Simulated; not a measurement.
The system is FeI2, space group P-3m1.

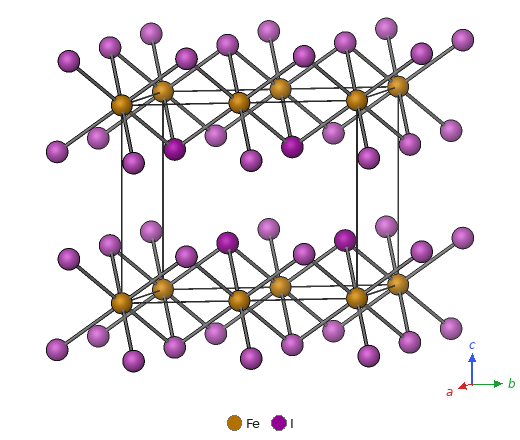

The structure (iron orange, iodine purple). Some periodic images of atoms are drawn too.

It takes space group P-3m1 (No. 164, trigonal). Conventional cell: a = 4.040 Å, b = 4.040 Å, c = 6.750 Å, α = 90.00°, β = 90.00°, γ = 120.00°. Nearest to Fe lie 6 I at 2.88 Å. I has 3 Fe at 2.88 Å nearest. Farther neighbours and most contacts between anions are not listed.

```
Fe I
1.0
     4.04000    0.00000    0.00000
    -4.04000    6.99749    0.00000
     0.00000    0.00000    6.75000
Fe I
2 4
Direct
  0.00000 0.00000 0.00000
  0.00000 0.50000 0.00000
  0.33333 0.33333 0.25000
  0.33333 0.83333 0.25000
  0.66667 0.16667 0.75000
  0.66667 0.66667 0.75000
```

Level of theory: PBEsol with U = 4.5 eV on Fe d; plane-wave spin-polarised DFT, collinear, PAW, self-consistent single point; PAW set soft_1. Run with cutoff 420 eV, 8×4×4 k-mesh, Fermi-Dirac occupations, smearing width 0.05 eV, search for lower states off, initial order antiferro q=(0,1/2,0) +-, supercell matrix ([1, 0, 0], [0, 2, 0], [0, 0, 1]), start orbitals matrices of the lowest run so far, PAW set soft 1, starting moments 4 -4 0 0 0 0 μB. Functional: PBEsol with U = 4.5 eV on Fe d. The cell is a database entry; whether it is the phase that this substance takes at low temperature was not checked, so the results belong to this structure alone. The program's own search for lower states was off in the run that this rests on.

The database entry behind the starting cell has ideal inner coordinates that were not refined, so it need not match the best structure at ambient conditions.

**Question.** Predict the site moment.

Opposed moments of equal size cancel, so the cell has no net moment. Symmetry leaves 2 kinds of site among the 6 atoms, and equivalent atoms carry values of equal size. Of the site moment by atom, the largest in size is -3.65 μB, on Fe2.

Site moment by atom:

```csv
atom,site moment (μB)
Fe1,3.65
Fe2,-3.65
I3,-0.02
I4,0.02
I5,0.02
I6,-0.02
```

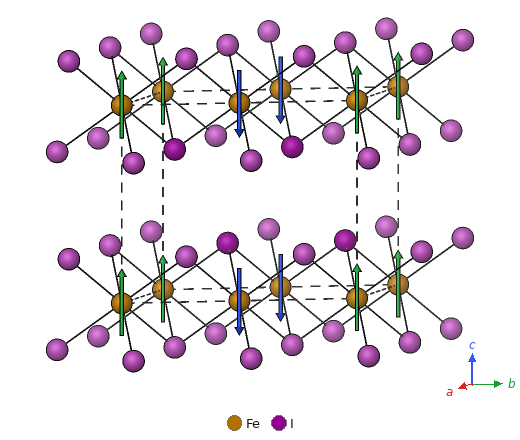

Site moment as arrows, the longest 3.65 μB. Up and down stand for the sign. Arrows give size and sign along the axis of quantisation, drawn up and down the page. The two directions have two colours.

Cost of the run (SCF, PBEsol+U, spin-polarised, FeI2, 6 atoms, k-mesh 8×4×4, cutoff 420 eV): 30 s of wall time on 4 threads of Intel Xeon Platinum 8259CL at 2.50GHz (Skylake/Cascade Lake), shared host.

[Logs and program files are shortened in this print: banners, set-up blocks, solver, clock and traceback lines can be left out without a mark of their own.]

[Logs are printed without paths, hosts, clocks, repeated set-up lines and the standing remarks that a program may print on its own settings, such as how far it seeks lower states.]

[Hosts, paths, dates, database ids (printed as entryN), source tags and the programs' standing remarks are cut or masked in the printed files.]

[Where a cell is said to come from a database of computed structures, the database is the Materials Project.]
